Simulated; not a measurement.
# AlN (P6_3mc): Au_Al, q = −1, part 2 of 2

Wanted: the geometry of Au_Al at charge −1 in AlN (P6_3mc), and the states that it brings. We take a cell of 72 host atoms with 1 Al taken out and 1 Au put in.

Plane-wave PAW DFT, r2SCAN; relaxation and single points of a defect supercell at fixed charge in a uniform background.

So far: The starting structure; Relaxation, r2SCAN.

### Step 2. Relaxation, r2SCAN (continued)

Level of this step: plane-wave PAW DFT, r2SCAN; relaxation of all atoms of a defect supercell at fixed charge in a uniform background; PAW set soft_1.

Relaxation path:

```
step  energy less that of the first step (eV)  largest force component (eV/Å)
   1                                   0.0000                          9.0270
   2                                  -5.0878                          3.0034
   3                                  -6.2909                          0.4199
   4                                  -6.3385                          0.1014
   5                                  -6.3396                          0.0989
   6                                  -6.3433                          0.0778
   7                                  -6.3449                          0.0391
   8                                  -6.3456                          0.0267
   9                                  -6.3460                          0.0211
  10                                  -6.3462                          0.0234
  11                                  -6.3463                          0.0229
  12                                  -6.3463                          0.0081
  13                                  -6.3463                          0.0081
```

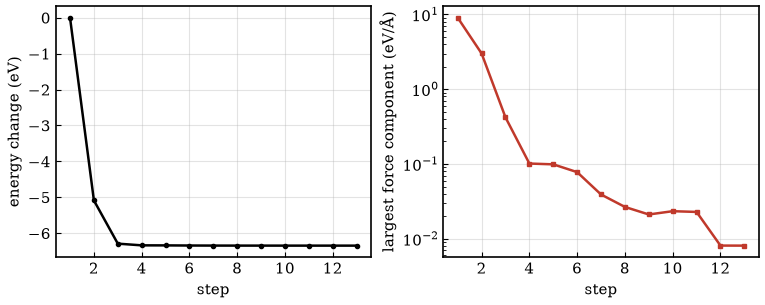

Energy and largest force along the relaxation.

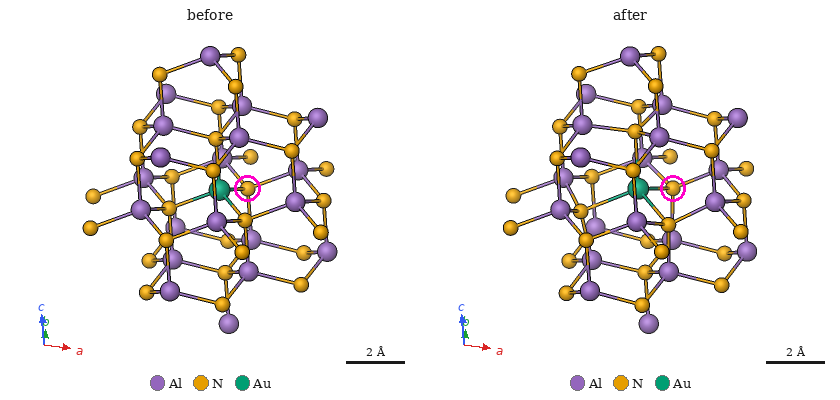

Before and after: the atoms that start within 5 Å of the centre. N43, which moves most, is ringed if it is among them.

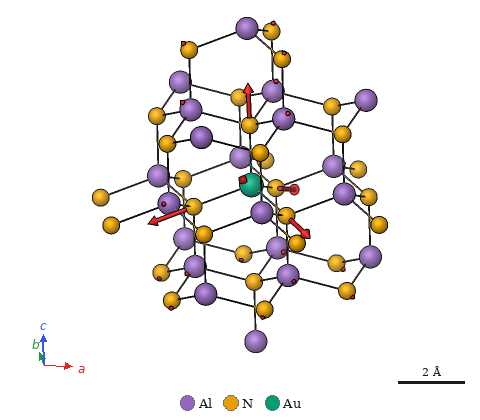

Displacements in the relaxation from the typed sites near the centre, exaggerated, the mean shift taken out; the longest in the cell stands for 0.31 Å.

The atoms that moved most (Å, from the sites as typed, ahead of the random displacement, the mean shift of all atoms taken out):

```
atom      dx      dy      dz  length
 N43   0.022   0.298  -0.092   0.312
 N11  -0.246  -0.167  -0.091   0.311
 N40  -0.007   0.004   0.272   0.272
 N35   0.214  -0.124  -0.093   0.264
Au34  -0.074   0.044   0.013   0.087
Al13  -0.025  -0.014   0.029   0.041
Al45   0.000   0.029   0.029   0.041
 N47  -0.001   0.023   0.029   0.037
```

The largest force component ends at 0.0081 eV/Å, within the tolerance of 0.02 eV/Å. The energy fell by 6.35 eV, counted from the randomly displaced start.

Neighbours of Au34 at the end:

```
atom  distance (Å)
 N40         2.159
 N11         2.164
 N43         2.164
 N35         2.238
Al42         3.036
Al10         3.037
Al45         3.073
Al13         3.074
Al41         3.087
 Al9         3.087
 N36         3.092
Al66         3.131
 Al2         3.132
```

### Step 3. Single point

Defect states can disperse in a cell of this size, so the energy is taken again at a 2×2×2 shifted mesh, on the relaxed structure. This run also reports how far each state near the gap is spread, and the spin density at the nuclei.

The sampling is now a 2×2×2 shifted mesh.

The input, qm1_M1.point/input.yaml:

```yaml
crystal:
  checkpoint: "../qm1_M1.relax.run"
  host: checkpoint
total_charge: -1
basis:
  ecutwfc: 500
  xc_grid: 2
hamiltonian:
  xc: r2scan
  pseudopotentials: { kind: paw, paw: { folder: soft_1 } }
kpoints:
  mp_grid: { grid: [2, 2, 2], shift: [0.5, 0.5, 0.5] }
magnetization:
  spin_polarized: true
  initial_magnetization: 1
  spin_locking: { lock_magnetization: hard }
scf:
  occupations: { method: fermi_dirac, width: 0.01 }
  max_iter: 60
output:
  forces: true
  eigenvalues: true
  charged_corrections:
    epsilon: [4.49, 4.49, 4.72]
    static_epsilon: [8.15, 8.15, 9.65]
    defect_position: [0.444444, 0.555556, 0.499602]
  eigenstates: { localisation: true }
  populations: true
  efg: {}
checkpoint:
  read: "../qm1_M1.relax.run"
  write: "../qm1_M1.point.run"
  compress: false
  write_wavefunctions: false
  write_every: 100000
```

The run is started by

```sh
dft run input.yaml --threads 4 --pin off --max-ram 15073MiB --backend cpu --events-out ev --progress --plain --runs-dir out
```

Numbers of over 12 decimals in the logs are rounded to 6 here.

What it wrote:

```text
[...]
crystal.checkpoint: the structure is that of <dir>, a `relax` run, at its step 13: its result, under r2scan at a charge of -1 e; 72 atoms read, 0 with a starting moment; crystal.structure_sha256 for this input is
Au: output.efg is read without spin–orbit coupling, which moves field gradients at and beside such atoms by some per cent and up to a factor of two; PAW files take it under magnetization.noncollinear and magnetization.spin_orbit
[...]
Crystal: 72 atoms, lattice volume = 748.907 Å³
Basis set: ecut = 500 eV, 18913 PW (Γ), exchange–correlation on 144×144×150 points (8 copies of the dense FFT grid, shifted against one another)
Bands: 225, of which v1, the nominal top of the filled ones, is band 153 counted from 1 (152 counted from 0)
Symmetry: 1 space group operations
[...]
k-points: 4 of 8 (time reversal used)
[...]
Stability of the state it starts from, as read at its close in the collinear treatment: not read, because the mixer in use, unlike msr1, does not test its closes by its own steps (another_mixer); its run was given moments
Starting moments: Σ|m| = 1 μB on 72 of 72 sites; this step starts from the density that it was given
[...]
SCF iter  10: F=-46032.808954 eV  HF=-46032.808954 eV  |F-HF|=4.00e-10  |Δ(HF+E_count)|=   9.84e-9  Δρ=1.07e-6 (↑8.67e-7 ↓1.07e-6)  dr2=1.34e-8  dr2_τ=1.53e-10  dr2_m=2.46e-10  M=1.000 μB ∫|m|=1.158 μB  ethr=1.33e-11  ⟨swp⟩=3.0  Hψ=4272  notcnv=0
SCF 1 converged in 10 iterations: F = -46032.808954 eV  dr2 = 1.34e-8
[...]
this state was not tested for a lower state beside it, because the mixer in use, unlike msr1, does not test its closes by its own steps (another_mixer; see scf.mixing.algorithm and scf.lower_state_search)
SCF converged after 10 iterations
Magnetization: 1.0000 μB (153.0000 up, 152.0000 down)
Absolute magnetization: 1.1597 μB (∫|ρ↑−ρ↓|, with the PAW one-centre terms)
[...]
Per-site moments (μB) at R_I (Å): [(3.452077658078511e-5, 0.776276), (-1.0682322504547496e-5, 0.744355), (-0.000158179, 0.775849), [... 69 left out ...]
Free energy (F): -46032.808954 eV
[...]
Internal energy: -46032.808953 eV  (E = F + TS)
E sigma→0 (E₀):  -46032.808953 eV
Entropy (-TS):   -0.000000 eV (-0.000 meV/atom)
Fermi energy:    8.902508 (↑ 10.563999, ↓ 8.902508) eV
[...]
--- Forces (eV/Å), atoms counted from 1 ---
  atom   1  Al     0.02119434    -0.02117515    -0.02509601
  atom   2  Al    -0.04622176    -0.01814133    -0.01290310
  [... 8 atoms left out ...]
  atom  11  N     -0.02588910     0.10926295    -0.06576413
  [... 21 atoms left out ...]
  atom  33  Al     0.02976059    -0.01481162    -0.04169770
  atom  34  Au     0.02894747    -0.01037794     0.02186643
  atom  35  N      0.08400005    -0.04539304     0.02418824
  atom  36  N     -0.04220344     0.02546739     0.02789545
  atom  37  Al     0.02700415    -0.01646748    -0.01773646
  [... 2 atoms left out ...]
  atom  40  N     -0.02914978     0.01713136     0.05561480
  atom  41  Al     0.02312565    -0.00903241    -0.00112474
  [... 1 atom left out ...]
  atom  43  N     -0.11009541    -0.04596778    -0.06232837
  [... 14 atoms left out ...]
  atom  58  Al    -0.02009615     0.01559066    -0.01522800
  [... 14 atoms left out ...]
  max |Σ_I F_I| component: 4.34e-3 eV/Å
--- PAW observables at the nuclei: V_zz in 10²¹ V/m², potentials from the cell's mean, atoms counted from 1 ---
  [... 20 lines on atoms farther from the defect left out ...]
  atom  11  N  V_zz =    +3.643807   η = 0.3178   by run symmetry: allowed
            electrostatic potential = -517.511736 V   contact ρ = 1411.688481 e/Å³   contact ρ_s (e/Å³): all electrons +0.088066, valence +0.181590
  [... 42 lines on atoms farther from the defect left out ...]
  atom  33  Al V_zz =    -1.149436   η = 0.3337   by run symmetry: allowed
[...]
atom  34  Au V_zz =   +50.752777   η = 0.0364   by run symmetry: allowed
[...]
atom  35  N  V_zz =    +2.136941   η = 0.4779   by run symmetry: allowed
[...]
atom  36  N  V_zz =    +0.286633   η = 0.5647   by run symmetry: allowed
[...]
atom  37  Al V_zz =    +1.222068   η = 0.7072   by run symmetry: allowed
[...]
atom  40  N  V_zz =    +6.472778   η = 0.0037   by run symmetry: allowed
[...]
atom  41  Al V_zz =    -0.816737   η = 0.9874   by run symmetry: allowed
[...]
atom  43  N  V_zz =    +3.645357   η = 0.3188   by run symmetry: allowed
[...]
atom  58  Al V_zz =    -1.697527   η = 0.7020   by run symmetry: allowed
[...]
F Makov-Payne    = n/a  (the rows are of the electrons' constant alone; dft place-levels tells what screens the charge)
[...]
--- Band table (eV; the first three rows and the last of 8) ---
[...]
[... further k-points left out ...]
--- Löwdin populations: 72 sites ---
  site symbol       q [e]    m [muB]
     0     Al      1.8710     0.0001
     1     Al      1.8926    -0.0034
  [... 8 atoms left out ...]
    10      N      6.0788     0.0938
  [... 21 atoms left out ...]
    32     Al      1.8924    -0.0005
    33     Au     18.0003     0.3242
    34      N      6.1130     0.0329
    35      N      6.0624     0.0381
    36     Al      1.8796    -0.0038
  [... 2 atoms left out ...]
    39      N      5.9708     0.3403
    40     Al      1.8929     0.0001
  [... 1 atom left out ...]
    42      N      6.0788     0.0935
  [... 14 atoms left out ...]
    57     Al      1.8941    -0.0014
  [... 14 atoms left out ...]
  spilling = 0.008491 (of n_electrons = 305.000000)
```

Run time: 2.8 min. Hardware: 4 threads of Arm Neoverse V2, shared host; peak memory 4.7 GiB; 11 min of CPU time.

Reading the cycles: dr2 is the Hartree energy of the density residual (eV), the measure of convergence; HF is the Harris–Foulkes estimate of the energy, which meets the free energy F at convergence.

Under r2SCAN at a 2×2×2 shifted mesh the largest force component on this structure is 0.11 eV/Å, so it isn't at rest in these settings.

States next to the filling edge at the first k-point, on the run's own zero (eigenstates.tsv). The participation number counts the atoms that a state is spread over, of 72; bands count from 0.

```
spin  band  energy (eV)  occupation  participation  largest share on  share
down   146        6.833        1.00           37.5               N59   0.06
down   147        6.924        1.00           39.1               N35   0.07
down   148        7.122        1.00            9.6              Au34   0.26
down   149        7.226        1.00            9.5              Au34   0.26
down   150        8.384        1.00            5.0              Au34   0.37
down   151        8.680        1.00            5.4              Au34   0.31
down   152        9.052        0.00            5.1              Au34   0.36
down   153       13.041        0.00           29.7              Au34   0.12
down   154       13.183        0.00           66.1              Al30   0.02
down   155       13.227        0.00           61.2              Al38   0.03
down   156       13.434        0.00           62.7              Al22   0.03
  up   147        6.895        1.00           39.6               N35   0.06
  up   148        7.066        1.00           11.2              Au34   0.24
  up   149        7.146        1.00           10.8              Au34   0.24
  up   150        8.156        1.00            5.9              Au34   0.32
  up   151        8.257        1.00            5.3              Au34   0.35
  up   152        8.585        1.00            5.5              Au34   0.30
  up   153       12.863        0.00           18.2              Au34   0.17
  up   154       13.174        0.00           65.8              Al61   0.02
  up   155       13.220        0.00           61.2              Al38   0.03
  up   156       13.427        0.00           63.1              Al22   0.03
  up   157       13.513        0.00           64.2               Al5   0.03
```

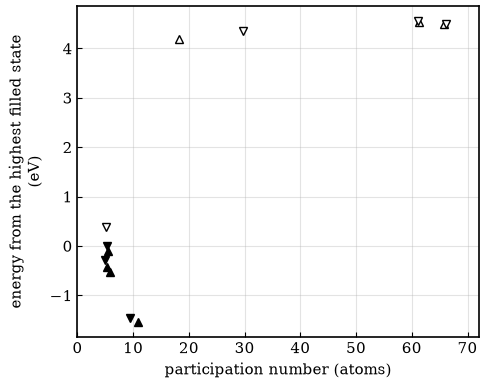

States next to the filling edge at the first k-point: energy against spread. Filled marks are occupied, open marks empty; triangles up and down are the spins.

Under r2SCAN at the first k-point of a 2×2×2 shifted mesh, the highest filled state is spin down, spread over 5 of 72 atoms, and the lowest empty one, 0.37 eV above it, is spin down, spread over 5 of 72 atoms.

Valence electrons by atom (Löwdin), nearest atoms first, with the excess over far atoms of the same element, which can also hold differences between inequivalent host sites (the log counts sites from 0):

```
atom  distance from the centre (Å)  electrons  excess
Au34                          0.09     18.000       -
 N35                          2.15      6.113   0.036
 N40                          2.17      5.971  -0.107
 N43                          2.20      6.079   0.001
 N11                          2.20      6.079   0.001
 N36                          3.08      6.062  -0.015
Al33                          3.09      1.892   0.022
Al37                          3.09      1.880   0.009
```

The largest moments in the atoms' spheres: Au34 0.30, N40 0.22, N11 0.06, N43 0.06, N36 0.03, N35 0.02 μB.

Isotropic hyperfine couplings from the contact spin densities (Fermi contact term with core polarisation, no dipolar part), the largest:

```
atom  isotope  distance from the centre (Å)  contact spin density (e/Å³)  A (MHz)
Au34    197Au                          0.09                        -7.19    -82.8
 N40      14N                          2.17                        0.520     24.9
Al37     27Al                          3.09                      -0.0757    -13.1
Al13     27Al                          3.11                      -0.0696    -12.0
Al45     27Al                          3.11                      -0.0696    -12.0
Al38     27Al                          4.97                       0.0611     10.6
 N36      14N                          3.08                        0.194      9.3
Al33     27Al                          3.09                       0.0278      4.8
 N11      14N                          2.20                       0.0881      4.2
 N43      14N                          2.20                       0.0872      4.2
```

From the caveats of place-levels on the r2SCAN run of this state at a 2×2×2 shifted mesh, each cut to its opening words:

- charge −1 (1 μB): it parts from the run at its places by a charge that spreads by about 1.4 Å along one vector (1.4 Å or more is wide), by its potential at epsilon [4.49, 4.49, [...]
- charge −1 (1 μB): flagged: stability check not made

### Step 4. Results

```yaml
charge: −1
total_moment: 1.00 μB, locked in the input
energy_gained_in_the_first_finished_relaxation_of_this_state_as_set_up: 6.35 eV, from the randomly displaced start
largest_displacement_from_the_ideal_sites: 0.31 Å
neighbours_of_au34: N 2.16, N 2.16, N 2.16, N 2.24, Al 3.04, Al 3.04, Al 3.07, Al 3.07, Al 3.09, Al 3.09, N 3.09 Å
correction_by_place_levels_image_charge_and_alignment_r2scan: -0.07 eV
move_of_au34_off_its_site: 0.09 Å
highest_filled_state_at_the_first_k_point: spin down, spread over 5 of 72 atoms
lowest_empty_state_at_the_first_k_point: 0.37 eV above it, spin down, spread over 5 of 72 atoms
largest_moment_in_an_atom_s_sphere: 0.30 μB on Au34
largest_contact_hyperfine_coupling: -83 MHz (197Au, Au34)
```

What this shows: At charge −1 the cell relaxes by 6.35 eV from its start (a figure that depends in part on that start) in its first finished relaxation; after the last one (r2SCAN) atoms stand up to 0.31 Å from the ideal sites; at the first k-point the highest filled state is spread over 5 of 72 atoms and the lowest empty one lies 0.37 eV above it. place-levels (r2SCAN) holds charge −1 at 1 μB, and puts (0/−1) at 1.67 eV and (−1/−2) at 2.32 eV above the valence top, with a gap of 4.88 eV. The energy fell by 6.346 eV from the randomly displaced start; against the sites as typed, N43 ends farthest off, by 0.31 Å, once the mean shift is taken out. Against a neutral run at the same places, place-levels reads the difference in charge as wide (1.41 Å where it is widest against the cell, wide from 1.40 Å); the carrier so read can be that of either run. Keep in mind: r2SCAN makes the gap too small and tends to spread out bound carriers; spin–orbit coupling, which can matter with heavy atoms, is left out; force components of up to 0.11 eV/Å remain in a run at the final settings.

[Logs are printed without paths, hosts, clocks, repeated set-up lines and the standing remarks that a program may print on its own settings, such as how far it seeks lower states.]

[Hosts, paths, dates, database ids (printed as entryN), source tags and the programs' standing remarks are cut or masked in the printed files.]

[A defect's name tells the site on which it was built; relaxed atoms can leave that site.]

[For some hosts the program warned that the k-mesh of the response run may be too coarse for force constants and the static dielectric constant; such warnings are not shown here.]
